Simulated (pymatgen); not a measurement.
# Replacing O by S in PdSeO₃: what the powder lines tell

PdSeO₃ (space group C2/m, No. 12), with a = 6.950 Å, b = 7.033 Å, c = 7.047 Å and β = 118.3° (computed by DFT). Kinematic patterns for neutrons of 1.5402 Å, with 50 % of the O atoms replaced at random by S. Each pattern is scaled to its strongest line.

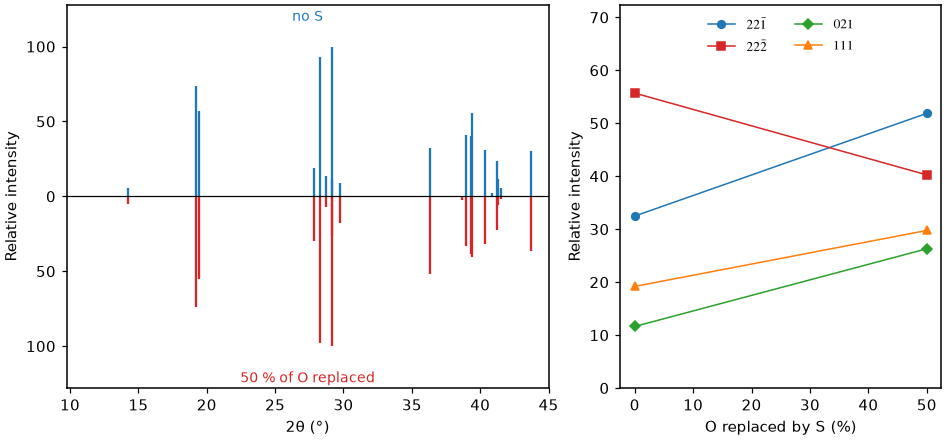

(221̄) at 36.31° changes most, from 32 % of the strongest line to 52 %. For neutrons O has a scattering length of 5.8 fm and S one of 2.8 fm, so the site's average goes to 4.3 fm. The cell was kept fixed, so the lines stay where they are; in a real solid solution the lattice constants would change too and shift them. Whether PdSeO₃ takes this structure at room conditions isn't tested here.

Measured cost of the runs behind these results (pymatgen, neutron powder pattern, PdSeO3): 2 runs, 1.8 to 1.9 s each, on 1 thread of AMD EPYC 7R43 (Zen 3), shared host.
